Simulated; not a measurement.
# WBr6: the cell at several levels of theory

Aim: relax WBr6 (database structure) with PBE-D3(BJ) and r2SCAN+rVV10 and see how far the functionals disagree on the cell.

Program: an electronic-structure code. PAW datasets, plane waves, zero pressure. The values are computed, spin-unpolarised, and not measurements.

### 1 The structure to begin with

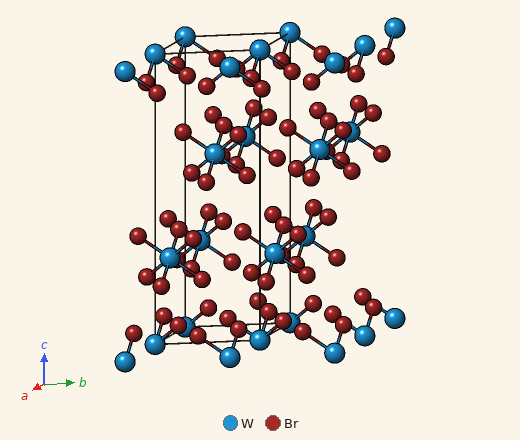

The cell seen slightly off an axis (tungsten blue, bromine red). 2×2×1 conventional cells are drawn.

Coordinates:

```cif
data_structure
_symmetry_space_group_name_H-M 'P 1'
_symmetry_Int_Tables_number 1
_cell_length_a 7.0664
_cell_length_b 7.0664
_cell_length_c 7.0664
_cell_angle_alpha 55.317
_cell_angle_beta 55.317
_cell_angle_gamma 55.317
_cell_volume 222.36
loop_
_atom_site_label
_atom_site_type_symbol
_atom_site_fract_x
_atom_site_fract_y
_atom_site_fract_z
_atom_site_occupancy
W1 W 0.00000 0.00000 0.00000 1
Br1 Br 0.22964 0.61674 0.91561 1
Br2 Br 0.91561 0.22964 0.61674 1
Br3 Br 0.61674 0.91561 0.22964 1
Br4 Br 0.77036 0.38326 0.08439 1
Br5 Br 0.08439 0.77036 0.38326 1
Br6 Br 0.38326 0.08439 0.77036 1
```

### 2 Relaxing with PBE-D3(BJ)

input.yaml

```yaml
crystal:
  lattice:
    - [3.2802330711, 1.8938434466, 5.9655101414]
    - [-3.2802330711, 1.8938434466, 5.9655101414]
    - [0.0, -3.7876868932, 5.9655101414]
  atoms:
    - { symbol: W, position: [0.0, 0.0, 0.0] }
    - { symbol: Br, position: [0.22963767, 0.61673555, 0.91560504] }
    - { symbol: Br, position: [0.91560504, 0.22963767, 0.61673555] }
    - { symbol: Br, position: [0.61673555, 0.91560504, 0.22963767] }
    - { symbol: Br, position: [0.77036233, 0.38326445, 0.08439496] }
    - { symbol: Br, position: [0.08439496, 0.77036233, 0.38326445] }
    - { symbol: Br, position: [0.38326445, 0.08439496, 0.77036233] }
kpoints:
  mp_grid: { grid: [4, 4, 4] }
hamiltonian:
  xc: pbe
  dispersion: d3bj
scf:
  occupations: { method: fermi_dirac, width: 0.02 }
relax:
  f_tol: 0.005
  cell: {}
```

On the command line:

```bash
> dft run input.yaml --threads 4 --pin off --max-ram 5529MiB --backend cpu --events-out ev --progress --plain --runs-dir out
```

The program printed:

```text
Warning: RAYON_NUM_THREADS=4 ignored (pool sized by the plan → 4); use --threads N
Engine: dft, aarch64-unknown-linux-gnu
Pseudopotentials: kind: paw
Pseudopotential: W, paw, valence charge 14, recommended cutoff 420 eV (normal), W.paw
Pseudopotential: Br, paw, valence charge 7, recommended cutoff 420 eV (normal), Br.paw
Functional definition: PBE
  parameter kappa = 0.804
  parameter beta = 0.06672455060314922
  exchange = pbe_x(kappa = kappa, mu = beta*pi^2/3)
  correlation = pbe_c(beta = beta)
Crystal: 7 atoms, lattice volume = 222.355 Å³
Basis set: ecut = 420 eV, 4327 PW (Γ), exchange–correlation on 96×96×96 points (8 copies of the dense FFT grid, shifted against one another)
Bands: 35, of which v1, the nominal top of the filled ones, is band 28 counted from 1 (27 counted from 0)
Symmetry: 6 space group operations
Space group: R-3 (ITA 148), of the structure as read, at distance tolerance 6.1e-5 Å
k-points: 14 of 64
Non-local potential: W, projectors of the file, l = 0: 3, l = 1: 2, l = 2: 2, l = 3: 1
Non-local potential: Br, projectors of the file, l = 0: 2, l = 1: 2, l = 2: 2
PAW form: soft (Blöchl's): semilocal exchange-correlation on the pseudo side does not see the compensation charge
PAW one-centre angular grid: W, 590 points (default); XC on 64 Gauss nodes
PAW one-centre angular grid: Br, 110 points (default); XC on 64 Gauss nodes
Initial density: superposition of atomic densities (neutral atoms: chi_scale 0, normalization atom), corrected by the library's trained network
Initial wavefunctions: pseudopotential atomic-orbital guess
Functional: x = pbe(κ = 0.804, μ = 0.2195149727645171), c = pbe(β = 0.06672455060314922)
SCF iter   1: F=—  HF=-27088.982911 eV  |F-HF|=—  |Δ(HF+E_count)|=         —  Δρ=1.60e-3  dr2=1.28e-2  ethr=1.77e-3  ⟨swp⟩=10.9  Hψ=2790  notcnv=0
preconditioner: auto → Resta (q_TF=auto, 2.168 Å⁻¹)  ε∞=4.8  [insulator: Δε(μ)=0.990 eV  Ē_g=8.840 eV  σ=0.020 eV  W_gap=1.00  n_scr=34 (ndim 8)  ℏωp=17.3 eV  f_vac=0.034  D(μ)=0.00/eV (n_scr^D=0)  ε∞_Penn≈4.8]
SCF iter   2: F=—  HF=-27088.986402 eV  |F-HF|=—  |Δ(HF+E_count)|=   3.49e-3  Δρ=1.35e-3  dr2=1.19e-2  ethr=2.29e-5  ⟨swp⟩=2.9  Hψ=1116  notcnv=0  defer=28
SCF iter   3: F=—  HF=-27088.985067 eV  |F-HF|=—  |Δ(HF+E_count)|=   1.34e-3  Δρ=4.94e-4  dr2=3.05e-4  ethr=2.12e-5  ⟨swp⟩=2.0  Hψ=532  notcnv=0  defer=28
SCF iter   4: F=—  HF=-27088.985486 eV  |F-HF|=—  |Δ(HF+E_count)|=   4.19e-4  Δρ=2.17e-4  dr2=3.99e-4  ethr=5.45e-7  ⟨swp⟩=2.1  Hψ=799  notcnv=0  defer=28
SCF iter   5: F=—  HF=-27088.985447 eV  |F-HF|=—  |Δ(HF+E_count)|=   3.87e-5  Δρ=7.95e-5  dr2=4.98e-5  ethr=5.45e-7  ⟨swp⟩=1.0  Hψ=462  notcnv=0  defer=28
SCF iter   6: F=—  HF=-27088.985305 eV  |F-HF|=—  |Δ(HF+E_count)|=   1.42e-4  Δρ=1.13e-5  dr2=7.50e-7  ethr=8.90e-8  ⟨swp⟩=2.6  Hψ=652  notcnv=0  defer=28
SCF iter   7: F=—  HF=-27088.985305 eV  |F-HF|=—  |Δ(HF+E_count)|=   2.83e-7  Δρ=8.30e-6  dr2=4.78e-7  ethr=1.34e-9  ⟨swp⟩=2.0  Hψ=667  notcnv=0  defer=28
SCF iter   8: F=-27088.985305 eV  HF=-27088.985305 eV  |F-HF|=2.97e-8  |Δ(HF+E_count)|=   4.84e-8  Δρ=2.21e-6  dr2=3.50e-8  ethr=1.79e-10  ⟨swp⟩=4.0  Hψ=1882  notcnv=0
SCF 1 converged in 8 iterations: F = -27088.985305 eV  dr2 = 3.50e-8
relax step   1: F+E_penalty+E_count = -27088.98530506 eV  Δ(F+E_penalty+E_count) = +0.000e0 eV  max|allowed force component| = 1.444e-1 eV/Å  Δτ_max = 0.0000 Å  P = -0.102 GPa  Ω = 222.355 Å³  (8 SCF iters, dr2 threshold 1.00e-7 eV, accepted)
Crystal: 7 atoms, lattice volume = 205.480 Å³
Basis set: ecut = 420 eV, 4045 PW (Γ), exchange–correlation on 96×96×96 points (8 copies of the dense FFT grid, shifted against one another)
Initial density: handed on by an earlier stage of this run
Initial wavefunctions: those handed on with the density
iter 1 solved again at ethr=2.41e-5 eV; its pass at ethr=3.10e-3 eV (dr2=1.35e-2 eV) is discarded
SCF iter   1: F=—  HF=-27089.019631 eV  |F-HF|=—  |Δ(HF+E_count)|=         —  Δρ=3.85e-3  dr2=1.27e-2  ethr=2.41e-5  ⟨swp⟩=2.7  Hψ=3230  notcnv=0
preconditioner: auto → Resta (q_TF=auto, 2.197 Å⁻¹)  ε∞=5.1  [insulator: Δε(μ)=0.716 eV  Ē_g=8.819 eV  σ=0.020 eV  W_gap=1.00  n_scr=34 (ndim 8)  ℏωp=17.9 eV  f_vac=0.014  D(μ)=0.00/eV (n_scr^D=0)  ε∞_Penn≈5.1]
SCF iter   2: F=—  HF=-27089.018908 eV  |F-HF|=—  |Δ(HF+E_count)|=   7.24e-4  Δρ=2.12e-3  dr2=4.15e-3  ethr=2.28e-5  ⟨swp⟩=1.0  Hψ=490  notcnv=0
SCF iter   3: F=—  HF=-27089.019112 eV  |F-HF|=—  |Δ(HF+E_count)|=   2.04e-4  Δρ=5.55e-4  dr2=1.89e-3  ethr=7.41e-6  ⟨swp⟩=2.9  Hψ=923  notcnv=0
SCF iter   4: F=—  HF=-27089.018909 eV  |F-HF|=—  |Δ(HF+E_count)|=   2.02e-4  Δρ=1.68e-4  dr2=5.59e-5  ethr=3.38e-6  ⟨swp⟩=1.0  Hψ=490  notcnv=0
SCF iter   5: F=—  HF=-27089.018836 eV  |F-HF|=—  |Δ(HF+E_count)|=   7.33e-5  Δρ=4.49e-5  dr2=5.86e-6  ethr=9.99e-8  ⟨swp⟩=2.0  Hψ=825  notcnv=0
SCF iter   6: F=—  HF=-27089.018836 eV  |F-HF|=—  |Δ(HF+E_count)|=   5.04e-8  Δρ=1.82e-5  dr2=1.31e-6  ethr=1.05e-8  ⟨swp⟩=2.9  Hψ=895  notcnv=0
SCF iter   7: F=-27089.018837 eV  HF=-27089.018837 eV  |F-HF|=6.04e-8  |Δ(HF+E_count)|=   5.01e-7  Δρ=3.24e-6  dr2=3.94e-8  ethr=1.25e-9  ⟨swp⟩=5.0  Hψ=1872  notcnv=0
SCF 2 converged in 7 iterations: F = -27089.018837 eV  dr2 = 3.94e-8
relax step   2: F+E_penalty+E_count = -27089.01883678 eV  Δ(F+E_penalty+E_count) = -3.353e-2 eV  max|allowed force component| = 2.138e-1 eV/Å  Δτ_max = 0.0877 Å  P = -0.817 GPa  Ω = 205.480 Å³  energy of the carried Pulay correction = +1.721e-3 eV  (7 SCF iters, dr2 threshold 7.00e-7 eV, accepted)
Crystal: 7 atoms, lattice volume = 207.504 Å³
Basis set: ecut = 420 eV, 4111 PW (Γ), exchange–correlation on 96×96×96 points (8 copies of the dense FFT grid, shifted against one another)
iter 1 solved again at ethr=5.61e-6 eV; its pass at ethr=3.10e-3 eV (dr2=3.14e-3 eV) is discarded
SCF iter   1: F=—  HF=-27089.030147 eV  |F-HF|=—  |Δ(HF+E_count)|=         —  Δρ=1.04e-3  dr2=3.36e-3  ethr=5.61e-6  ⟨swp⟩=3.1  Hψ=3011  notcnv=0
preconditioner: auto → Resta (q_TF=auto, 2.193 Å⁻¹)  ε∞=5.1  [insulator: Δε(μ)=0.760 eV  Ē_g=8.855 eV  σ=0.020 eV  W_gap=1.00  n_scr=34 (ndim 8)  ℏωp=17.9 eV  f_vac=0.019  D(μ)=0.00/eV (n_scr^D=0)  ε∞_Penn≈5.1]
SCF iter   2: F=—  HF=-27089.029975 eV  |F-HF|=—  |Δ(HF+E_count)|=   1.72e-4  Δρ=6.99e-4  dr2=1.45e-3  ethr=5.61e-6  ⟨swp⟩=2.2  Hψ=606  notcnv=0
SCF iter   3: F=—  HF=-27089.029827 eV  |F-HF|=—  |Δ(HF+E_count)|=   1.49e-4  Δρ=3.86e-4  dr2=1.95e-4  ethr=2.59e-6  ⟨swp⟩=1.0  Hψ=490  notcnv=0
SCF iter   4: F=—  HF=-27089.029711 eV  |F-HF|=—  |Δ(HF+E_count)|=   1.15e-4  Δρ=6.91e-5  dr2=8.84e-6  ethr=3.48e-7  ⟨swp⟩=1.1  Hψ=498  notcnv=0
SCF iter   5: F=-27089.029715 eV  HF=-27089.029715 eV  |F-HF|=3.05e-7  |Δ(HF+E_count)|=   3.19e-6  Δρ=1.19e-5  dr2=4.90e-7  ethr=1.25e-9  ⟨swp⟩=3.9  Hψ=2218  notcnv=0
SCF 3 converged in 5 iterations: F = -27089.029715 eV  dr2 = 4.90e-7
relax step   3: F+E_penalty+E_count = -27089.02971487 eV  Δ(F+E_penalty+E_count) = -1.088e-2 eV  max|allowed force component| = 5.602e-2 eV/Å  Δτ_max = 0.0248 Å  P = -0.208 GPa  Ω = 207.504 Å³  energy of the carried Pulay correction = +1.507e-3 eV  (5 SCF iters, dr2 threshold 7.00e-7 eV, accepted)
Crystal: 7 atoms, lattice volume = 206.887 Å³
iter 1 solved again at ethr=1.22e-6 eV; its pass at ethr=3.10e-3 eV (dr2=6.85e-4 eV) is discarded
SCF iter   1: F=—  HF=-27089.031087 eV  |F-HF|=—  |Δ(HF+E_count)|=         —  Δρ=4.32e-4  dr2=7.20e-4  ethr=1.22e-6  ⟨swp⟩=3.0  Hψ=3015  notcnv=0
preconditioner: auto → Resta (q_TF=auto, 2.194 Å⁻¹)  ε∞=5.1  [insulator: Δε(μ)=0.768 eV  Ē_g=8.879 eV  σ=0.020 eV  W_gap=1.00  n_scr=34 (ndim 8)  ℏωp=17.9 eV  f_vac=0.018  D(μ)=0.00/eV (n_scr^D=0)  ε∞_Penn≈5.1]
SCF iter   2: F=—  HF=-27089.031016 eV  |F-HF|=—  |Δ(HF+E_count)|=   7.03e-5  Δρ=2.97e-4  dr2=3.28e-4  ethr=1.22e-6  ⟨swp⟩=1.5  Hψ=584  notcnv=0
SCF iter   3: F=—  HF=-27089.030983 eV  |F-HF|=—  |Δ(HF+E_count)|=   3.31e-5  Δρ=1.53e-4  dr2=6.45e-5  ethr=5.86e-7  ⟨swp⟩=1.0  Hψ=490  notcnv=0
SCF iter   4: F=—  HF=-27089.030853 eV  |F-HF|=—  |Δ(HF+E_count)|=   1.30e-4  Δρ=4.52e-5  dr2=6.69e-6  ethr=1.15e-7  ⟨swp⟩=2.0  Hψ=818  notcnv=0
SCF iter   5: F=—  HF=-27089.030854 eV  |F-HF|=—  |Δ(HF+E_count)|=   9.69e-7  Δρ=8.33e-6  dr2=3.59e-7  ethr=1.20e-8  ⟨swp⟩=2.4  Hψ=824  notcnv=0
SCF iter   6: F=-27089.030855 eV  HF=-27089.030855 eV  |F-HF|=1.58e-8  |Δ(HF+E_count)|=   1.34e-7  Δρ=1.59e-6  dr2=1.19e-8  ethr=5.28e-10  ⟨swp⟩=5.0  Hψ=1918  notcnv=0
SCF 4 converged in 6 iterations: F = -27089.030855 eV  dr2 = 1.19e-8
relax step   4: F+E_penalty+E_count = -27089.03085452 eV  Δ(F+E_penalty+E_count) = -1.140e-3 eV  max|allowed force component| = 2.670e-2 eV/Å  Δτ_max = 0.0154 Å  P = +0.012 GPa  Ω = 206.887 Å³  energy of the carried Pulay correction = +1.572e-3 eV  (6 SCF iters, dr2 threshold 2.96e-7 eV, accepted)
Crystal: 7 atoms, lattice volume = 206.373 Å³
iter 1 solved again at ethr=9.51e-8 eV; its pass at ethr=3.10e-3 eV (dr2=5.32e-5 eV) is discarded
SCF iter   1: F=—  HF=-27089.031465 eV  |F-HF|=—  |Δ(HF+E_count)|=         —  Δρ=1.71e-4  dr2=4.42e-5  ethr=9.51e-8  ⟨swp⟩=3.0  Hψ=3054  notcnv=0
preconditioner: auto → Resta (q_TF=auto, 2.195 Å⁻¹)  ε∞=5.1  [insulator: Δε(μ)=0.764 eV  Ē_g=8.884 eV  σ=0.020 eV  W_gap=1.00  n_scr=34 (ndim 8)  ℏωp=17.9 eV  f_vac=0.018  D(μ)=0.00/eV (n_scr^D=0)  ε∞_Penn≈5.1]
SCF iter   2: F=—  HF=-27089.031335 eV  |F-HF|=—  |Δ(HF+E_count)|=   1.31e-4  Δρ=9.73e-5  dr2=1.62e-5  ethr=7.89e-8  ⟨swp⟩=1.0  Hψ=490  notcnv=0
SCF iter   3: F=—  HF=-27089.031337 eV  |F-HF|=—  |Δ(HF+E_count)|=   2.51e-6  Δρ=7.36e-5  dr2=3.34e-5  ethr=2.89e-8  ⟨swp⟩=2.8  Hψ=928  notcnv=0
SCF iter   4: F=—  HF=-27089.031333 eV  |F-HF|=—  |Δ(HF+E_count)|=   3.82e-6  Δρ=1.26e-5  dr2=3.39e-7  ethr=2.89e-8  ⟨swp⟩=2.1  Hψ=805  notcnv=0
SCF iter   5: F=—  HF=-27089.031334 eV  |F-HF|=—  |Δ(HF+E_count)|=   2.10e-7  Δρ=2.93e-6  dr2=4.72e-8  ethr=6.06e-10  ⟨swp⟩=2.1  Hψ=748  notcnv=0
SCF iter   6: F=-27089.031334 eV  HF=-27089.031334 eV  |F-HF|=2.97e-9  |Δ(HF+E_count)|=   2.76e-9  Δρ=8.90e-7  dr2=2.46e-9  ethr=7.96e-11  ⟨swp⟩=5.0  Hψ=1666  notcnv=0
SCF 5 converged in 6 iterations: F = -27089.031334 eV  dr2 = 2.46e-9
relax step   5: F+E_penalty+E_count = -27089.03133370 eV  Δ(F+E_penalty+E_count) = -4.792e-4 eV  max|allowed force component| = 9.378e-4 eV/Å  Δτ_max = 0.0061 Å  P = +0.000 GPa  Ω = 206.373 Å³  energy of the carried Pulay correction = +1.627e-3 eV  (6 SCF iters, dr2 threshold 4.46e-8 eV, accepted)
Initial wavefunctions: pseudopotential atomic-orbital guess (no wavefunctions were taken with the density)
iter 1 solved again at ethr=2.17e-6 eV; its pass at ethr=3.10e-3 eV (dr2=1.22e-3 eV) is discarded
SCF iter   1: F=—  HF=-27089.029585 eV  |F-HF|=—  |Δ(HF+E_count)|=         —  Δρ=7.28e-5  dr2=1.54e-6  ethr=2.17e-6  ⟨swp⟩=3.0  Hψ=4040  notcnv=0
eigensolver tolerance schedule: the retry pair's looser diagonalisation over-reported the residual by 787.24 of it (diagonalisation noise at 1.23 of the residual, at the tolerance the schedule requests for it); recorded, not acted on — ethr = c·dr2/N_el stays at c = 1.0e-1
preconditioner: auto → Resta (q_TF=auto, 2.195 Å⁻¹)  ε∞=5.1  [insulator: Δε(μ)=0.766 eV  Ē_g=8.884 eV  σ=0.020 eV  W_gap=1.00  n_scr=34 (ndim 8)  ℏωp=17.9 eV  f_vac=0.018  D(μ)=0.00/eV (n_scr^D=0)  ε∞_Penn≈5.1]
SCF iter   2: F=—  HF=-27089.029612 eV  |F-HF|=—  |Δ(HF+E_count)|=   2.63e-5  Δρ=3.79e-5  dr2=4.84e-7  ethr=2.75e-9  ⟨swp⟩=2.4  Hψ=923  notcnv=0
SCF iter   3: F=—  HF=-27089.029612 eV  |F-HF|=—  |Δ(HF+E_count)|=   7.49e-7  Δρ=1.27e-5  dr2=9.54e-7  ethr=8.64e-10  ⟨swp⟩=2.1  Hψ=861  notcnv=0
SCF iter   4: F=—  HF=-27089.029612 eV  |F-HF|=—  |Δ(HF+E_count)|=   1.10e-7  Δρ=1.93e-6  dr2=3.68e-9  ethr=8.64e-10  ⟨swp⟩=1.0  Hψ=490  notcnv=0
SCF iter   5: F=—  HF=-27089.029612 eV  |F-HF|=—  |Δ(HF+E_count)|=   1.38e-9  Δρ=5.39e-7  dr2=1.65e-9  ethr=6.58e-12  ⟨swp⟩=2.4  Hψ=888  notcnv=0
SCF iter   6: F=—  HF=-27089.029612 eV  |F-HF|=—  |Δ(HF+E_count)|=  1.24e-10  Δρ=1.86e-7  dr2=1.81e-10  ethr=2.94e-12  ⟨swp⟩=1.0  Hψ=490  notcnv=0
SCF iter   7: F=-27089.029612 eV  HF=-27089.029612 eV  |F-HF|=0.00e0  |Δ(HF+E_count)|=    0.00e0  Δρ=3.57e-8  dr2=5.02e-12  ethr=1.00e-12  ⟨swp⟩=4.4  Hψ=1588  notcnv=0
SCF 6 converged in 7 iterations: F = -27089.029612 eV  dr2 = 5.02e-12
relax step   6: F+E_penalty+E_count = -27089.02961234 eV  Δ(F+E_penalty+E_count) = +1.721e-3 eV  max|allowed force component| = 1.087e-3 eV/Å  Δτ_max = 0.0000 Å  P = +0.003 GPa  Ω = 206.373 Å³  stress off target by 3.55e-3 GPa  SCF on the basis re-selected at this cell (its energy is not comparable with the rows above)  (7 SCF iters)
basis re-selected at this cell: Δ(F+E_penalty+E_count) = +1.721e-3 eV, ΔP = +0.002 GPa vs the last step (what re-selecting the basis moved, of the pressure what is left beyond the Pulay correction that the steps carried, after the strain that the cell walked since its last selection, with what the two solves' SCF thresholds leave and, on support functions, any second-order correction that the steps lacked; it is no measure of the basis error at this ecutwfc). This SCF's stress stands 3.55e-3 GPa from its target on what of the cell is left free (relax.cell.stress_tol is 5.00e-2 GPa) and its largest allowed force component is 1.09e-3 eV/Å (relax.f_tol is 5.00e-3 eV/Å): within both
SCF converged after 7 iterations
Free energy (F): -27089.029612 eV
Harris-Foulkes:  -27089.029612 eV  (|F-HF|=0.00e0)
Internal energy: -27089.029612 eV  (E = F + TS)
E sigma→0 (E₀):  -27089.029612 eV
Fermi energy:    3.980306 eV
--- Per-component energies (eV) ---
  E_band       = -427.916595
  E_kinetic    = 1242.171170
  E_local      = -3160.780186  (includes V_loc(G=0)·N_el)
  E_nonlocal   = 421.706722
  E_hartree    = 1057.598791
  E_xc         = -1847.602738
  E_vxc        = -851.937755  (∫ρ·V_xc dr)
  E_paw        = -22042.256688  (= ΣΔE_a)
  E_vpaw       = -194.273980  (= ΣTr[D̂ρ^β])
  E_aug_tail   = -0.000066  (compensation charges beyond the density's cutoff)
  E_ewald      = -2757.933299
  E_disp       = -1.933320  (pairwise vdW)
  E_smearing   = -0.000000  (= −TS)
  E_closure    = 0.000000  (closes the sum)
  Σ components = -27089.029612   (vs F -27089.029612, Δ=0.00e0)
--- Forces (eV/Å), atoms counted from 1 ---
  atom   1  W      0.00000000    -0.00000000     0.00000000
  atom   2  Br     0.00042556    -0.00005517    -0.00108741
  atom   3  Br    -0.00016500     0.00039614    -0.00108741
  atom   4  Br    -0.00026056    -0.00034096    -0.00108741
  atom   5  Br    -0.00042556     0.00005517     0.00108741
  atom   6  Br     0.00016500    -0.00039614     0.00108741
  atom   7  Br     0.00026056     0.00034096     0.00108741
  max |Σ_I F_I| component: 9.54e-18 eV/Å
--- Stress (GPa, compression-positive) ---
        0.003546       0.000000      -0.000000
       -0.000000       0.003546      -0.000000
       -0.000000      -0.000000       0.000966
  P = ⅓ Tr σ = 0.0027 GPa (0.027 kbar)
--- Relaxed structure (5 steps of the walk, 5 accepted, 1 SCFs on fresh bases) ---
  F+E_penalty+E_count = -27089.02961234 eV   max|allowed force component| = 1.087e-3 eV/Å   (the final SCF, on the basis selected at the relaxed cell)
  cell:  # Å, volume = 206.3729 Å³
    - [3.1968167145566673, 1.8456829906991867, 5.829436298813812]
    - [-3.1968167145566673, 1.8456829906991867, 5.829436298813812]
    - [1.020623333052991e-18, -3.6913659813983735, 5.829436298813812]
  atoms:
    - { symbol: W, position: [1.9034563173924096e-19, 2.2575912704973325e-19, -2.499378201357782e-19] }
    - { symbol: Br, position: [0.23542281386841124, 0.6045747256783096, 0.9161404154308694] }
    - { symbol: Br, position: [0.9161404154308694, 0.23542281386841135, 0.6045747256783095] }
    - { symbol: Br, position: [0.6045747256783096, 0.9161404154308694, 0.23542281386841124] }
    - { symbol: Br, position: [0.7645771861315888, 0.39542527432169056, 0.08385958456913056] }
    - { symbol: Br, position: [0.08385958456913067, 0.7645771861315888, 0.3954252743216906] }
    - { symbol: Br, position: [0.3954252743216905, 0.08385958456913056, 0.7645771861315889] }
```

Wall time 11 s (4 threads of Arm Neoverse V1, shared host); peak memory 0.6 GiB.

The steps:

| step | energy change (meV/atom) | largest force (eV/Å) | pressure (GPa) | volume (Å³/atom) |
| --- | --- | --- | --- | --- |
| 1 | 0.0 | 0.1444 | -0.10 | 31.765 |
| 2 | -4.8 | 0.2138 | -0.82 | 29.354 |
| 3 | -6.3 | 0.0560 | -0.21 | 29.643 |
| 4 | -6.5 | 0.0267 | 0.01 | 29.555 |
| 5 | -6.6 | 0.0009 | 0.00 | 29.482 |
| 6 | -6.3 | 0.0011 | 0.00 | 29.482 |

Step 6 solves the same cell on a plane-wave basis chosen anew, so the energy can jump there without a move.

The table lists every geometry solved, with passes on a fresh basis, whose energies don't compare exactly with the rows above.

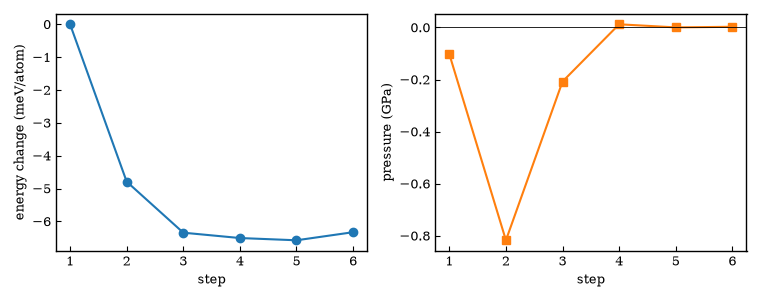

How energy and pressure fell into place.

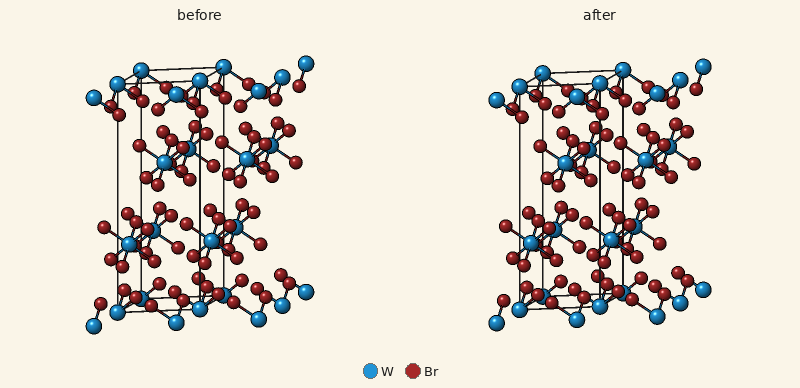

Start and end of the relaxation side by side.

```
                       before   after   change
                a (Å)   6.560   6.394  -2.54 %
                c (Å)  17.897  17.488  -2.28 %
     volume (Å³/atom)  31.765  29.482  -7.19 %
shortest distance (Å)   2.461   2.467  +0.24 %
          space group     R-3     R-3     same
```

[end of part 1 of 2]
